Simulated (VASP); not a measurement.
# Which axis? Three views of SrZn₂Ge₂

SrZn₂Ge₂ (space group I4/mmm, No. 139), a = 4.384 Å and c = 10.539 Å. The picture shows the structure after relaxing cell and atoms with r²SCAN in VASP.

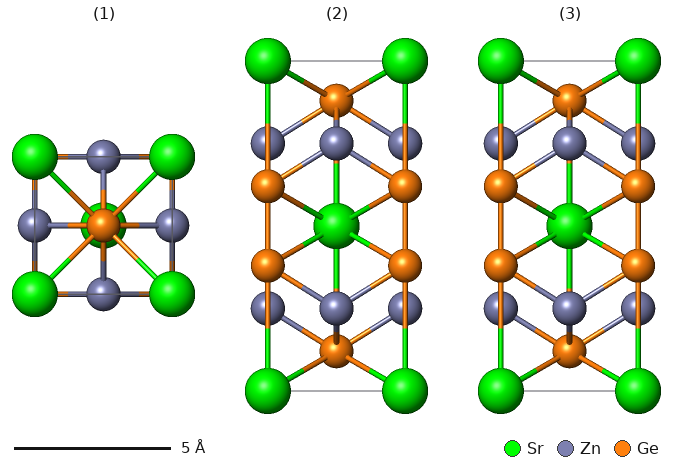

## Exercises

1. Which panel looks down c?

## Answers

1. Panel (1). Down c the outline of a tetragonal cell is a square, 4.38 Å on a side. The other two show rectangles of 4.38 by 10.54 Å.

Atoms that lie behind one another merge in such a view: the 27 balls drawn show at 17 places down a, 17 places down b and 9 places down c.

The run says nothing on whether this crystal structure is the stable one.

Cost of the run (VASP, cell relaxation, r2SCAN, SrZn2Ge2, 5 atoms, k-mesh 10×10×10, cutoff 450 eV): 18 min of wall time on 8 MPI ranks of Intel Xeon 6975P-C (Granite Rapids), shared host.
